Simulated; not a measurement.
# H_i (4-fold void) (+1) in a 96-atom cell of YPO4 (I4_1/amd), part 2 of 2

One charge state (+1) of a hydrogen interstitial in YPO4 (I4_1/amd), run in a cell of 96 host atoms with 1 H put in.

Plane-wave PAW DFT, LDA; relaxation and single points of a defect supercell at fixed charge in a uniform background.

So far. Step 2 (Geometry, LDA): Among the atoms that came to bonding distance: O91–H97 1.05 Å (from 1.92).

### 3. Single point

Level of this step: plane-wave PAW DFT, LDA; single point of a charged defect supercell on the structure relaxed with LDA.

This run also reports how far each state near the gap is spread.

Input file qp1.point/input.yaml:

```yaml
crystal:
  checkpoint: "../qp1.relax_smeared.run"
  host: checkpoint
total_charge: 1
basis:
  ecutwfc: 420
  xc_grid: 2
hamiltonian:
  xc: lda
kpoints:
  mp_grid: { grid: [1, 1, 1] }
scf:
  occupations: { method: fermi_dirac, width: 0.01 }
  max_iter: 100
output:
  forces: true
  eigenvalues: true
  charged_corrections:
    epsilon: [3.21, 3.21, 3.63]
    static_epsilon: [8.66, 8.66, 9.87]
    defect_position: [0.4375, 0.660759, 0.473259]
  eigenstates: { localisation: true }
  populations: true
  band_densities: [{ bands: [v1, v1] }, { bands: [c1, c1] }]
  write_density: true
  write_potential: true
  volumetric_format: npy
checkpoint:
  write: "../qp1.point.run"
  compress: false
  write_wavefunctions: false
  write_every: 100000
```

On the command line:

```sh
$ dft run input.yaml --threads 4 --pin off --max-ram 7536MiB --backend cpu --events-out ev --progress --plain --runs-dir out
```

Numbers of over 12 decimals in the logs are rounded to 6 here.

The program printed:

```text
[...]
crystal.checkpoint: the structure is that of <dir>, a `relax` run, at its step 13: its result, under lda at a charge of 1 e; 97 atoms read, 0 with a starting moment; no density is read with it (checkpoint.read); crystal.structure_sha256 for this input is
[...]
Crystal: 97 atoms, lattice volume = 1106.502 Å³
Basis set: ecut = 420 eV, 21583 PW (Γ), exchange–correlation on 160×160×160 points (8 copies of the dense FFT grid, shifted against one another)
Bands: 417, of which v1, the nominal top of the filled ones, is band 320 counted from 1 (319 counted from 0)
Symmetry: 1 space group operations
[...]
k-points: 1
[...]
SCF iter   1: F=—  HF=-107247.182452 eV  |F-HF|=—  |Δ(HF+E_count)|=         —  Δρ=1.30e-2  dr2=1.61e0  ethr=1.77e-3  ⟨swp⟩=7.0  Hψ=2011  notcnv=0  defer=20
[...]
SCF iter   9: F=-107246.732345 eV  HF=-107246.732345 eV  |F-HF|=1.78e-9  |Δ(HF+E_count)|=   3.78e-8  Δρ=1.06e-6  dr2=1.07e-8  ethr=1.56e-11  ⟨swp⟩=25.0  Hψ=4247  notcnv=0
SCF 1 converged in 9 iterations: F = -107246.732345 eV  dr2 = 1.07e-8
[...]
SCF converged after 9 iterations
Free energy (F): -107246.732345 eV
[...]
Internal energy: -107246.732345 eV  (E = F + TS)
E sigma→0 (E₀):  -107246.732345 eV
Fermi energy:    9.873851 eV
[...]
--- Forces (eV/Å), atoms counted from 1 ---
  atom   1  Y      0.00034479    -0.00113208    -0.00072820
  atom   2  Y      0.00138011    -0.00211118     0.00050694
  [... 7 atoms left out ...]
  atom  10  O      0.00020944     0.00141637     0.00008185
  [... 15 atoms left out ...]
  atom  26  Y      0.00310013     0.00229124    -0.00178503
  [... 6 atoms left out ...]
  atom  33  O     -0.00114179    -0.00187007    -0.00054771
  [... 6 atoms left out ...]
  atom  40  P      0.00115279     0.00114562     0.00124072
  [... 3 atoms left out ...]
  atom  44  O     -0.00045896     0.00181336     0.00063036
  [... 32 atoms left out ...]
  atom  77  O      0.00036978    -0.00015832     0.00001234
  [... 7 atoms left out ...]
  atom  85  Y      0.00010569     0.00034122     0.00009555
  [... 1 atom left out ...]
  atom  87  P      0.00408046    -0.00268970     0.00374654
  [... 3 atoms left out ...]
  atom  91  O     -0.00156290    -0.00331179    -0.00071696
  [... 5 atoms left out ...]
  atom  97  H      0.00058605     0.00165474     0.00096698
  max |Σ_I F_I| component: 1.39e-5 eV/Å
[...]
F Makov-Payne    = n/a  (the rows are of the electrons' constant alone; dft place-levels tells what screens the charge)
[...]
--- Band table (eV) ---
[...]
--- Löwdin populations: 97 sites ---
  site symbol       q [e]
     0      Y      9.8434
     1      Y      9.8507
  [... 7 atoms left out ...]
     9      O      6.7169
  [... 15 atoms left out ...]
    25      Y      9.8571
  [... 6 atoms left out ...]
    32      O      6.7195
  [... 6 atoms left out ...]
    39      P      2.8574
  [... 3 atoms left out ...]
    43      O      6.7139
  [... 32 atoms left out ...]
    76      O      6.7177
  [... 7 atoms left out ...]
    84      Y      9.8533
  [... 1 atom left out ...]
    86      P      2.8466
  [... 3 atoms left out ...]
    90      O      6.6302
  [... 5 atoms left out ...]
    96      H      0.6153
  spilling = 0.011059 (of n_electrons = 640.000000)
--- Band densities, each state counted as filled ---
  window                                       electrons  max residual (eV)  cut levels
  bands: [v1, v1]                               2.000000             1.3e-9           0
  bands: [c1, c1]                               2.000000             8.7e-5           0
```

Elapsed: 9.5 s, on 4 threads of Intel Xeon 6975P-C (Granite Rapids), shared host; peak memory 1.7 GiB; 35 s of CPU time.

From eigenstates.tsv, first k-point; energies on the run's zero. The participation number counts the atoms that a state is spread over, of 97; bands count from 0.

| spin | band | energy (eV) | occupation | participation | largest share on | share |
| --- | --- | --- | --- | --- | --- | --- |
| both | 314 | 6.685 | 2.00 | 40.4 | O21 | 0.05 |
| both | 315 | 6.691 | 2.00 | 34.4 | O31 | 0.05 |
| both | 316 | 6.699 | 2.00 | 30.3 | O47 | 0.06 |
| both | 317 | 6.761 | 2.00 | 35.4 | O43 | 0.04 |
| both | 318 | 6.790 | 2.00 | 33.8 | O5 | 0.04 |
| both | 319 | 6.860 | 2.00 | 56.2 | O68 | 0.03 |
| both | 320 | 12.888 | 0.00 | 20.6 | Y38 | 0.16 |
| both | 321 | 12.916 | 0.00 | 21.6 | Y85 | 0.16 |
| both | 322 | 12.935 | 0.00 | 33.2 | Y38 | 0.07 |
| both | 323 | 12.989 | 0.00 | 20.7 | Y26 | 0.16 |
| both | 324 | 13.020 | 0.00 | 68.0 | Y26 | 0.04 |

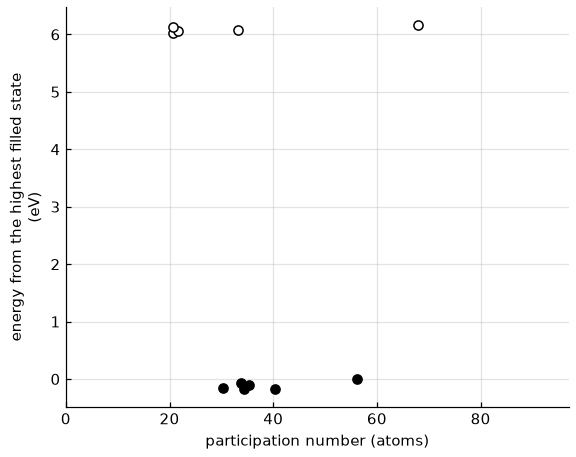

States next to the filling edge at the first k-point: energy against spread. Filled marks are occupied, open marks empty.

Under LDA at the zone centre alone, the highest filled state is spread over 56 of 97 atoms, and the lowest empty one, 6.03 eV above it, is spread over 21 of 97 atoms.

Löwdin populations of the atoms near the centre, and their excess over far atoms of the same element, which can also hold differences between inequivalent host sites (the log counts sites from 0):

| atom | distance from the centre (Å) | electrons | excess |
| --- | --- | --- | --- |
| H97 | 0.80 | 0.615 | - |
| O91 | 1.55 | 6.630 | -0.076 |
| O33 | 1.64 | 6.719 | 0.013 |
| O10 | 1.93 | 6.717 | 0.011 |
| O77 | 1.93 | 6.718 | 0.012 |
| Y26 | 2.33 | 9.857 | 0.009 |
| Y85 | 2.37 | 9.853 | 0.005 |
| P40 | 2.78 | 2.857 | 0.013 |

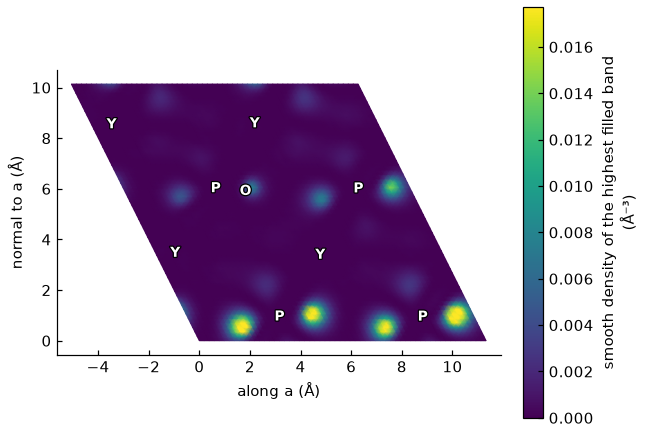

Smooth density of the highest filled band in the ab plane at fractional z = 0.473, through the centre, with atoms of Y and P and O within 0.45 Å of it.

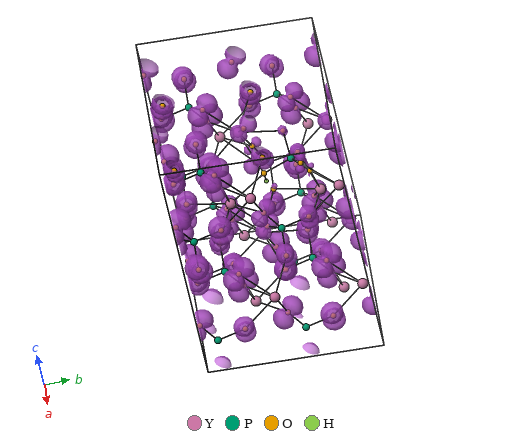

Surface of smooth density of the highest filled band = 0.0063 Å⁻³, which holds about 70 % of the integral of its size. Bonds to atoms that aren't drawn are left out. H lies hidden behind other atoms in this view.

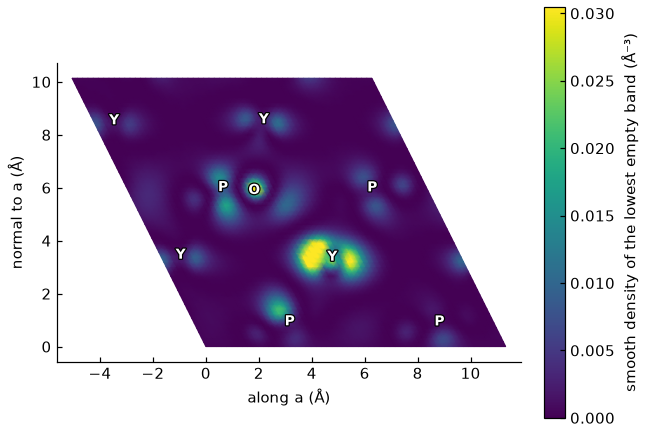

Smooth density of the lowest empty band in the ab plane at fractional z = 0.473, through the centre, with atoms of Y and P and O within 0.45 Å of it.

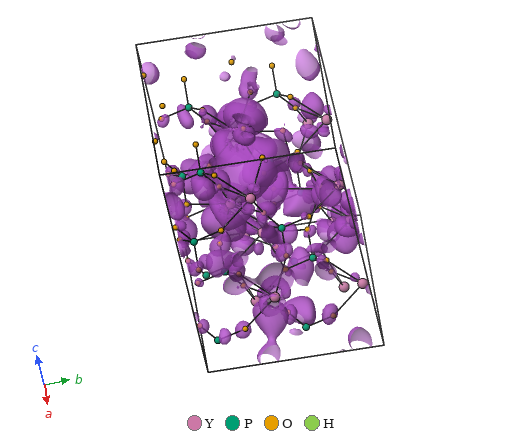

Surface of smooth density of the lowest empty band = 0.0035 Å⁻³, which holds about 70 % of the integral of its size. Bonds to atoms that aren't drawn are left out. H lies hidden behind other atoms in this view.

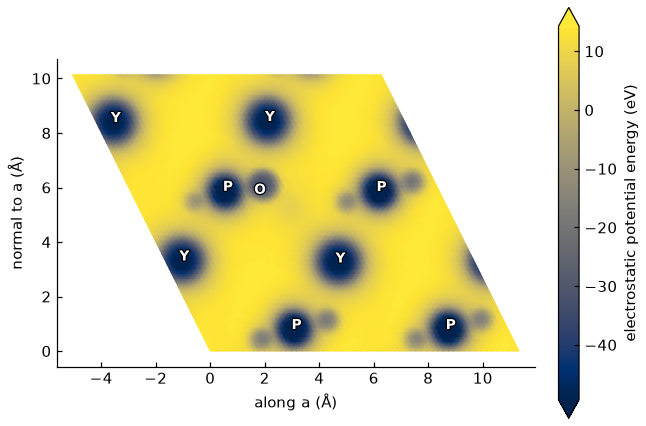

Electrostatic potential energy in the ab plane at fractional z = 0.473, through the centre, with atoms of Y and P and O within 0.45 Å of it. With pseudopotentials it is smooth inside the atoms' cores, unlike the true potential.

From the caveats of place-levels on the LDA run of this state at the zone centre alone, each cut to its opening words:

- charge +1: it parts from the run at its places by a charge that spreads by about 3.3 Å along one vector (1.7 Å or more is wide), by its potential at epsilon [3.21, 3.21, [...]
- charge +1: its only k-point is the zone centre, where a defect's energies can be off by tenths of an eV or more
- charge +1: its displacements don't fall off away from the defect: farther atoms stand 0.021 Å off the host's places

### 4. What came out

- charge: +1
- total moment: none, the run has no spin polarisation
- energy gained in the first finished relaxation of this state as set up: 6.26 eV, from the start as set up
- largest displacement from the places given at the start: 0.80 Å
- neighbours of H97: O 1.05, O 1.62, P 2.15, O 2.36, O 2.36, P 2.43 Å
- highest filled state at the first k-point: spread over 56 of 97 atoms
- lowest empty state at the first k-point: 6.03 eV above it, spread over 21 of 97 atoms

In words: At charge +1 the cell relaxes by 6.26 eV from its start (a figure that depends in part on that start) in its first finished relaxation; after the last one (LDA) atoms stand up to 0.80 Å from the places given at the start; at the first k-point the highest filled state is spread over 56 of 97 atoms and the lowest empty one lies 6.03 eV above it. place-levels (LDA) holds charge +1 at 0 μB. The energy fell by 6.255 eV from the randomly displaced start; against the sites as typed, H97 ends farthest off, by 0.80 Å, once the mean shift is taken out. H97 ends 0.80 Å from where it was put, so the defect's name tells the start alone. Against a neutral run at the same places, place-levels reads the difference in charge as wide (3.31 Å where it is widest against the cell, wide from 1.67 Å); the carrier so read can be that of either run. What this leaves open: sampling at the zone centre alone can move energies of charged and open-shell states by tenths of an eV or more in cells of this size; LDA makes the gap too small and tends to spread out bound carriers.

[Logs are printed without paths, hosts, clocks, repeated set-up lines and the standing remarks that a program may print on its own settings, such as how far it seeks lower states.]

[Hosts, paths, dates, database ids (printed as entryN), source tags and the programs' standing remarks are cut or masked in the printed files.]

[A defect's name tells the site on which it was built; relaxed atoms can leave that site.]

[For some hosts the program warned that the k-mesh of the response run may be too coarse for force constants and the static dielectric constant; such warnings are not shown here.]
